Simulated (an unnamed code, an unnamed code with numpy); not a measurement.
# ThTeO: doping and the phonons, part 2 of 2

Does heavy doping soften ThTeO?

unnamed code; DFT PBEsol, scalar-relativistic, plane waves, PAW.

So far: The starting structure; Run at the given cell; Ground state, charge -0.24 e/cell.

### 4. Phonons, charge -0.24 e/cell

Phonons follow from the second derivative of the energy, found here by linear response.

Contents of input.yaml:

```yaml
crystal:
  lattice:
    - [4.128, 0.0, 0.0]
    - [0.0, 4.128, 0.0]
    - [0.0, 0.0, 7.558]
  atoms:
    - { symbol: Th, position: [0.5, 0.0, 0.1674513186] }
    - { symbol: Th, position: [0.0, 0.5, 0.8325486814] }
    - { symbol: Te, position: [0.5, 0.0, 0.6349313001] }
    - { symbol: Te, position: [0.0, 0.5, 0.3650686999] }
    - { symbol: O, position: [0.0, 0.0, 0.0] }
    - { symbol: O, position: [0.5, 0.5, 0.0] }
total_charge: -0.24
kpoints:
  mp_grid: { grid: [8, 8, 4] }
hamiltonian:
  xc: pbesol
scf:
  occupations: { method: fermi_dirac, width: 0.026 }
  n_extra_bands: 12
output:
  eigenvalues: true
phonons:
  method: dfpt
```

Command:

```sh
> dft run input.yaml --threads 4 --pin off --max-ram 9216MiB --backend cpu --events-out ev --progress --plain --runs-dir out
```

Numbers of over 12 decimals in the logs are rounded to 6 here.

What it wrote:

```text
[...]
zone centre: on kpoints.mp_grid the ground state, and the responses unless they are solved on pairs of k-points, stand on 75 of the mesh's 256 k-points, reduced under 4 symmetry operations, with k and −k counted as one. Each operation leaves every solved displacement unchanged or reverses it
[...]
Crystal: 6 atoms, lattice volume = 128.791 Å³
Basis set: ecut = 420 eV, 2489 PW (Γ), exchange–correlation on 60×60×108 points (8 copies of the dense FFT grid, shifted against one another)
Bands: 47, of which v1, the nominal top of the filled ones, is band 34 counted from 1 (33 counted from 0)
Symmetry: 16 space group operations
k-points: 75 of 256 (irreducible under 4 space group operations, time reversal used)
[...]
SCF iter   1: F=—  HF=-41044.522777 eV  |F-HF|=—  |Δ(HF+E_count)|=         —  Δρ=1.88e-2  dr2=4.70e-1  ethr=1.77e-3  ⟨swp⟩=7.4  Hψ=14920  notcnv=0
[...]
SCF iter  12: F=-41044.404861 eV  HF=-41044.404861 eV  |F-HF|=7.28e-12  |Δ(HF+E_count)|=    0.00e0  Δρ=5.08e-8  dr2=2.97e-12  ethr=1.00e-12  ⟨swp⟩=13.7  Hψ=18859  notcnv=0
SCF 1 converged in 12 iterations: F = -41044.404861 eV  dr2 = 2.97e-12
[...]
DFPT response loops at Γ: preconditioner auto → Kerker (q_TF=auto, 2.454 Å⁻¹) (partly filled bands, converged f_vac=0.000); β = 1.00, the filter's whole step (`scf.mixing.beta` (0.50) is not read by the response loops under this deck's `scf.mixing.preconditioner`; to damp them name `kerker` or `kerker_dos`, under which they read `scf.mixing.beta`, and type it under 1.00, their step now; both keys bind the ground state too); Broyden in place of MSR1
SCF converged after 12 iterations
Free energy (F): -41044.404861 eV
[...]
Internal energy: -41044.403011 eV  (E = F + TS)
E sigma→0 (E₀):  -41044.403936 eV
Entropy (-TS):   -0.001850 eV (-0.308 meV/atom)
Fermi energy:    14.740542 eV
[...]
--- Band table (eV; the first three rows and the last of 75) ---
  k-point 0: bands = [... 30 lower, 11.5910, 13.1245, 13.7974, 13.7974, 13.9561, 14.9793, 15.1189, 15.2485, ... 9 higher]
  k-point 1: bands = [... 30 lower, 11.7096, 12.6763, 13.5948, 13.5948, 14.0899, 14.8378, 15.2488, 15.3159, ... 9 higher]
  k-point 2: bands = [... 30 lower, 11.8477, 12.0464, 13.3838, 13.3838, 14.3322, 14.5865, 15.2490, 15.6471, ... 9 higher]
  k-point 74: bands = [... 30 lower, 11.5569, 11.5569, 11.7806, 11.7806, 15.5840, 15.5840, 15.7729, 15.7729, ... 9 higher]
--- Phonons (Γ-DFPT): 6 representative perturbations + reference, on 75 of 256 k-points (Σ response iterations 21) ---
  k mesh reduced under 4 symmetry operations, with k and −k counted as one. Each operation leaves every solved displacement unchanged or reverses it
  ASR residual: 5.674e-5 → 0.000e0 eV/Å²; symmetrization residual: 3.467e-6 eV/Å²
  ASR residual per site (eV/Å²): 1.89e-5 1.89e-5 2.16e-5 2.16e-5 5.67e-5 5.67e-5
  Γ frequencies (cm⁻¹): 0.00 0.00 0.00 82.26 82.26 96.63 106.72 110.20 110.20 134.58 134.58 154.92 249.29 249.29 302.87 355.13 372.53 372.53
  non-analytic LO–TO correction: not included (Born effective charges unavailable; polar crystals: no LO–TO splitting at Γ)
```

The job ended after 82 s (4 threads of Arm Neoverse V2, shared host; peak memory 1.9 GiB).

Numbers from this step:

| Property | Result |
| --- | --- |
| point group | 4/mmm |

### 5. Self-consistent run, charge -0.06 e/cell

Changes to input.yaml since step 4:

```diff
@@ -12,3 +12,3 @@
     - { symbol: O, position: [0.5, 0.5, 0.0] }
-total_charge: -0.24
+total_charge: -0.06
 kpoints:
@@ -21,4 +21,5 @@
 output:
+  forces: true
+  stress: true
   eigenvalues: true
-phonons:
-  method: dfpt
+  populations: true
```

What it wrote:

```text
[...]
Crystal: 6 atoms, lattice volume = 128.791 Å³
Basis set: ecut = 420 eV, 2489 PW (Γ), exchange–correlation on 60×60×108 points (8 copies of the dense FFT grid, shifted against one another)
Bands: 47, of which v1, the nominal top of the filled ones, is band 34 counted from 1 (33 counted from 0)
Symmetry: 16 space group operations
[...]
k-points: 45 of 256
[...]
k-point 2: bands = [... 30 lower, 11.8687, 12.0799, 13.3878, 13.3878, 14.3070, 14.5619, 15.2345, 15.6329, ... 9 higher]
  k-point 44: bands = [... 30 lower, 11.5847, 11.5847, 11.7904, 11.7904, 15.5380, 15.5380, 15.7380, 15.7380, ... 9 higher]
--- Löwdin populations: 6 sites ---
  site symbol       q [e]
     0     Th     11.4036
     1     Th     11.4036
     2     Te     16.0725
     3     Te     16.0725
     4      O      6.4709
     5      O      6.4709
  spilling = 0.002437 (of n_electrons = 68.060000)
[key lines of the parts left out:]
SCF converged after 7 iterations
Free energy (F): -41047.027484 eV
Fermi energy:    14.352309 eV
P = ⅓ Tr σ = -2.3827 GPa (-23.827 kbar)
```

Run time: 4.7 s. Hardware: 4 threads; peak memory 0.68 GiB.

### 6. Phonons, charge -0.06 e/cell

Changes to input.yaml since step 5:

```diff
@@ -21,5 +21,4 @@
 output:
-  forces: true
-  stress: true
   eigenvalues: true
-  populations: true
+phonons:
+  method: dfpt
```

What it wrote:

```text
[...]
Crystal: 6 atoms, lattice volume = 128.791 Å³
Basis set: ecut = 420 eV, 2489 PW (Γ), exchange–correlation on 60×60×108 points (8 copies of the dense FFT grid, shifted against one another)
Bands: 47, of which v1, the nominal top of the filled ones, is band 34 counted from 1 (33 counted from 0)
Symmetry: 16 space group operations
k-points: 75 of 256 (irreducible under 4 space group operations, time reversal used)
[...]
k-point 2: bands = [... 30 lower, 11.8687, 12.0799, 13.3878, 13.3878, 14.3070, 14.5619, 15.2345, 15.6329, ... 9 higher]
  k-point 74: bands = [... 30 lower, 11.5847, 11.5847, 11.7904, 11.7904, 15.5380, 15.5380, 15.7380, 15.7380, ... 9 higher]
[...]
ASR residual: 2.834e-5 → 0.000e0 eV/Å²; symmetrization residual: 1.456e-5 eV/Å²
  ASR residual per site (eV/Å²): 1.46e-5 1.46e-5 2.83e-5 2.83e-5 4.27e-6 4.27e-6
[...]
[key lines of the parts left out:]
SCF converged after 10 iterations
Free energy (F): -41047.027484 eV
Fermi energy:    14.352296 eV
```

Elapsed: 80 s, on 4 threads; peak memory 1.9 GiB; 5.1 min of CPU time.

### 7. Ground state, charge 0 e/cell

Changes to input.yaml since step 6:

```diff
@@ -12,3 +12,2 @@
     - { symbol: O, position: [0.5, 0.5, 0.0] }
-total_charge: -0.06
 kpoints:
@@ -21,4 +20,5 @@
 output:
+  forces: true
+  stress: true
   eigenvalues: true
-phonons:
-  method: dfpt
+  populations: true
```

What it wrote:

```text
[...]
Crystal: 6 atoms, lattice volume = 128.791 Å³
Basis set: ecut = 420 eV, 2489 PW (Γ), exchange–correlation on 60×60×108 points (8 copies of the dense FFT grid, shifted against one another)
Bands: 46, of which v1, the nominal top of the filled ones, is band 34 counted from 1 (33 counted from 0)
Symmetry: 16 space group operations
[...]
k-points: 45 of 256
[...]
k-point 2: bands = [... 30 lower, 11.8753, 12.0913, 13.3890, 13.3890, 14.3000, 14.5557, 15.2346, 15.6303, ... 8 higher]
  k-point 44: bands = [... 30 lower, 11.5945, 11.5945, 11.7932, 11.7932, 15.5281, 15.5281, 15.7317, 15.7317, ... 8 higher]
--- Löwdin populations: 6 sites ---
  site symbol       q [e]
     0     Th     11.3833
     1     Th     11.3833
     2     Te     16.0677
     3     Te     16.0677
     4      O      6.4685
     5      O      6.4685
  spilling = 0.002369 (of n_electrons = 68.000000)
[key lines of the parts left out:]
SCF converged after 7 iterations
Free energy (F): -41047.878894 eV
Fermi energy:    13.882766 eV
P = ⅓ Tr σ = -2.0653 GPa (-20.653 kbar)
```

Elapsed: 4.5 s, on 4 threads; peak memory 0.67 GiB.

### 8. Phonons, charge 0 e/cell

Changes to input.yaml since step 7:

```diff
@@ -20,5 +20,4 @@
 output:
-  forces: true
-  stress: true
   eigenvalues: true
-  populations: true
+phonons:
+  method: dfpt
```

What it wrote:

```text
[...]
Crystal: 6 atoms, lattice volume = 128.791 Å³
Basis set: ecut = 420 eV, 2489 PW (Γ), exchange–correlation on 60×60×108 points (8 copies of the dense FFT grid, shifted against one another)
Bands: 46, of which v1, the nominal top of the filled ones, is band 34 counted from 1 (33 counted from 0)
Symmetry: 16 space group operations
k-points: 75 of 256 (irreducible under 4 space group operations, time reversal used)
[...]
k-point 2: bands = [... 30 lower, 11.8754, 12.0913, 13.3890, 13.3890, 14.3000, 14.5557, 15.2345, 15.6303, ... 8 higher]
  k-point 74: bands = [... 30 lower, 11.5945, 11.5945, 11.7932, 11.7932, 15.5281, 15.5281, 15.7317, 15.7317, ... 8 higher]
[...]
ASR residual: 3.264e-5 → 0.000e0 eV/Å²; symmetrization residual: 4.486e-6 eV/Å²
  ASR residual per site (eV/Å²): 3.26e-5 3.26e-5 2.86e-5 2.86e-5 2.90e-6 2.90e-6
[...]
[key lines of the parts left out:]
SCF converged after 10 iterations
Free energy (F): -41047.878894 eV
Fermi energy:    13.882770 eV
```

It took 80 s on 4 threads; peak memory 1.9 GiB.

### 9. Self-consistent run, charge 0.06 e/cell

Changes to input.yaml since step 8:

```diff
@@ -12,2 +12,3 @@
     - { symbol: O, position: [0.5, 0.5, 0.0] }
+total_charge: 0.06
 kpoints:
@@ -20,4 +21,5 @@
 output:
+  forces: true
+  stress: true
   eigenvalues: true
-phonons:
-  method: dfpt
+  populations: true
```

What it wrote:

```text
[...]
Crystal: 6 atoms, lattice volume = 128.791 Å³
Basis set: ecut = 420 eV, 2489 PW (Γ), exchange–correlation on 60×60×108 points (8 copies of the dense FFT grid, shifted against one another)
Bands: 46, of which v1, the nominal top of the filled ones, is band 34 counted from 1 (33 counted from 0)
Symmetry: 16 space group operations
[...]
k-points: 45 of 256
[...]
k-point 2: bands = [... 30 lower, 11.8694, 12.0932, 13.3804, 13.3804, 14.3031, 14.5581, 15.2472, 15.6360, ... 8 higher]
  k-point 44: bands = [... 30 lower, 11.5974, 11.5974, 11.7870, 11.7870, 15.5349, 15.5349, 15.7398, 15.7398, ... 8 higher]
--- Löwdin populations: 6 sites ---
  site symbol       q [e]
     0     Th     11.3719
     1     Th     11.3719
     2     Te     16.0525
     3     Te     16.0525
     4      O      6.4659
     5      O      6.4659
  spilling = 0.002348 (of n_electrons = 67.940000)
[key lines of the parts left out:]
SCF converged after 7 iterations
Free energy (F): -41048.698103 eV
Fermi energy:    13.543780 eV
P = ⅓ Tr σ = -1.9166 GPa (-19.166 kbar)
```

Elapsed: 4.7 s, on 4 threads; peak memory 0.67 GiB; 17 s of CPU time.

### 10. Phonons, charge 0.06 e/cell

Changes to input.yaml since step 9:

```diff
@@ -21,5 +21,4 @@
 output:
-  forces: true
-  stress: true
   eigenvalues: true
-  populations: true
+phonons:
+  method: dfpt
```

What it wrote:

```text
[...]
Crystal: 6 atoms, lattice volume = 128.791 Å³
Basis set: ecut = 420 eV, 2489 PW (Γ), exchange–correlation on 60×60×108 points (8 copies of the dense FFT grid, shifted against one another)
Bands: 46, of which v1, the nominal top of the filled ones, is band 34 counted from 1 (33 counted from 0)
Symmetry: 16 space group operations
k-points: 75 of 256 (irreducible under 4 space group operations, time reversal used)
[...]
k-point 2: bands = [... 30 lower, 11.8695, 12.0932, 13.3805, 13.3805, 14.3031, 14.5581, 15.2472, 15.6360, ... 8 higher]
  k-point 74: bands = [... 30 lower, 11.5974, 11.5974, 11.7870, 11.7870, 15.5349, 15.5349, 15.7397, 15.7397, ... 8 higher]
[...]
ASR residual: 4.921e-5 → 0.000e0 eV/Å²; symmetrization residual: 4.245e-6 eV/Å²
  ASR residual per site (eV/Å²): 4.85e-5 4.85e-5 4.92e-5 4.92e-5 4.76e-6 4.76e-6
[...]
[key lines of the parts left out:]
SCF converged after 10 iterations
Free energy (F): -41048.698103 eV
Fermi energy:    13.543798 eV
```

Wall time 80 s (4 threads); peak memory 1.9 GiB; 5.1 min of CPU time.

### 11. Ground state, charge 0.24 e/cell

Changes to input.yaml since step 10:

```diff
@@ -12,3 +12,3 @@
     - { symbol: O, position: [0.5, 0.5, 0.0] }
-total_charge: 0.06
+total_charge: 0.24
 kpoints:
@@ -21,4 +21,5 @@
 output:
+  forces: true
+  stress: true
   eigenvalues: true
-phonons:
-  method: dfpt
+  populations: true
```

What it wrote:

```text
[...]
Crystal: 6 atoms, lattice volume = 128.791 Å³
Basis set: ecut = 420 eV, 2489 PW (Γ), exchange–correlation on 60×60×108 points (8 copies of the dense FFT grid, shifted against one another)
Bands: 46, of which v1, the nominal top of the filled ones, is band 34 counted from 1 (33 counted from 0)
Symmetry: 16 space group operations
[...]
k-points: 45 of 256
[...]
k-point 2: bands = [... 30 lower, 11.8556, 12.0858, 13.3636, 13.3636, 14.3185, 14.5704, 15.2850, 15.6503, ... 8 higher]
  k-point 44: bands = [... 30 lower, 11.5985, 11.5985, 11.7779, 11.7779, 15.5571, 15.5571, 15.7631, 15.7631, ... 8 higher]
--- Löwdin populations: 6 sites ---
  site symbol       q [e]
     0     Th     11.3363
     1     Th     11.3363
     2     Te     16.0078
     3     Te     16.0078
     4      O      6.4583
     5      O      6.4583
  spilling = 0.002290 (of n_electrons = 67.760000)
[key lines of the parts left out:]
SCF converged after 8 iterations
Free energy (F): -41051.103790 eV
Fermi energy:    13.290711 eV
P = ⅓ Tr σ = -1.3845 GPa (-13.845 kbar)
```

It took 4.8 s on 4 threads; peak memory 0.68 GiB.

### 12. Phonons, charge 0.24 e/cell

Changes to input.yaml since step 11:

```diff
@@ -21,5 +21,4 @@
 output:
-  forces: true
-  stress: true
   eigenvalues: true
-  populations: true
+phonons:
+  method: dfpt
```

What it wrote:

```text
[...]
Crystal: 6 atoms, lattice volume = 128.791 Å³
Basis set: ecut = 420 eV, 2489 PW (Γ), exchange–correlation on 60×60×108 points (8 copies of the dense FFT grid, shifted against one another)
Bands: 46, of which v1, the nominal top of the filled ones, is band 34 counted from 1 (33 counted from 0)
Symmetry: 16 space group operations
k-points: 75 of 256 (irreducible under 4 space group operations, time reversal used)
[...]
k-point 2: bands = [... 30 lower, 11.8556, 12.0858, 13.3636, 13.3636, 14.3185, 14.5704, 15.2850, 15.6503, ... 8 higher]
  k-point 74: bands = [... 30 lower, 11.5985, 11.5985, 11.7779, 11.7779, 15.5571, 15.5571, 15.7631, 15.7631, ... 8 higher]
[...]
ASR residual: 1.011e-4 → 0.000e0 eV/Å²; symmetrization residual: 4.999e-6 eV/Å²
  ASR residual per site (eV/Å²): 5.11e-7 5.11e-7 3.82e-5 3.82e-5 1.01e-4 1.01e-4
[...]
[key lines of the parts left out:]
SCF converged after 12 iterations
Free energy (F): -41051.103790 eV
Fermi energy:    13.290732 eV
```

It took 81 s on 4 threads; peak memory 1.9 GiB.

### 13. The series

This step: DFT PBEsol, scalar-relativistic, plane waves, PAW (unnamed code with numpy post-processing).

At the cell of the ground state; adiabatic phonons, no LO-TO term. Series, by row:

```
cell charge x on a uniform background (positive: holes) (e/cell)  carriers (cm^-3)  pressure change (GPa)  gap between the band sets (eV)  Fermi level - valence top (eV)  largest force component (eV/Å)  highest Γ mode (cm⁻¹)  lowest optical Γ mode (cm⁻¹)  lowest mode off Γ (cm⁻¹)
                                                           -0.24           1.86e21                  -1.12                          0.1587                          0.9432                          0.2443                  372.5                          82.3                         -
                                                           -0.06           4.66e20                 -0.319                           0.133                           0.545                          0.0691                  379.7                          82.6                         -
                                                               0                 0                 -0.002                          0.1255                               -                         7.00e-4                  391.5                          82.5                         -
                                                            0.06           4.66e20                  0.147                          0.1373                         -0.2574                          0.0706                  389.9                          82.7                         -
                                                            0.24           1.86e21                  0.679                          0.1698                         -0.4917                          0.1759                  385.8                            78                         -
```

Frequency against cell charge x on a uniform background (positive: holes):

```
cell charge x on a uniform background (positive: holes) (e/cell)  highest Γ mode (cm⁻¹)  lowest optical Γ mode (cm⁻¹)
                                                          -0.240                    372                          82.3
                                                          -0.060                    380                          82.6
                                                           0.000                    392                          82.5
                                                           0.060                    390                          82.7
                                                           0.240                    386                            78
```

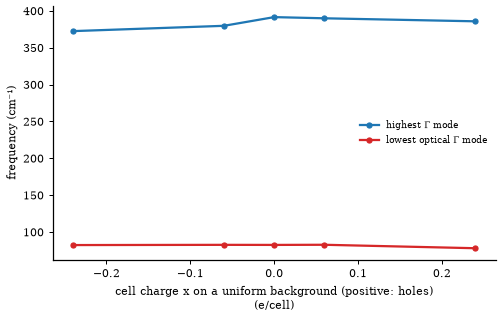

Frequency, plotted against cell charge x on a uniform background (positive: holes).

### 14. Summary of results

| Property | Result |
| --- | --- |
| cell charge x on a uniform background (positive: holes) (e/cell), first and last | -0.24 and 0.24 |
| pressure change (GPa), first and last | -1.12 and 0.679 |
| gap between the band sets (eV), first and last | 0.1587 and 0.1698 |
| Fermi level - valence top (eV), first and last | 0.9432 and -0.4917 |
| largest force component (eV/Å), first and last | 0.2443 and 0.1759 |
| highest Γ mode (cm⁻¹), first and last | 372.5 and 385.8 |
| lowest optical Γ mode (cm⁻¹), first and last | 82.3 and 78 |

What this shows: With electrons at 1.9e21 cm⁻³ the highest zone-centre frequency falls by 4.9 %. With holes at 1.9e21 cm⁻³ the highest zone-centre frequency falls by 1.5 %. The highest zone-centre frequency goes from 392 to 386 cm⁻¹ at the last point. Frequencies are ranked by size, not followed by pattern, so where modes cross a single mode can soften far more than these figures show. In the members of the series only the zone centre was solved for the phonons. The ions stay at the places of the neutral crystal. The added charge is neutralised by a uniform background, so no dopant atoms are present, and the pressure of such a cell depends on that convention. Spin–orbit coupling is left out, which can shift and split bands of the heavier elements.

[Launcher and loader lines and one remark on files are left out of these logs.]

[Logs are printed without paths, hosts, clocks, repeated set-up lines and the standing remarks that a program may print on its own settings, such as how far it seeks lower states.]

[Hosts, paths, dates, database ids (printed as entryN), source tags and the programs' standing remarks are cut or masked in the printed files.]
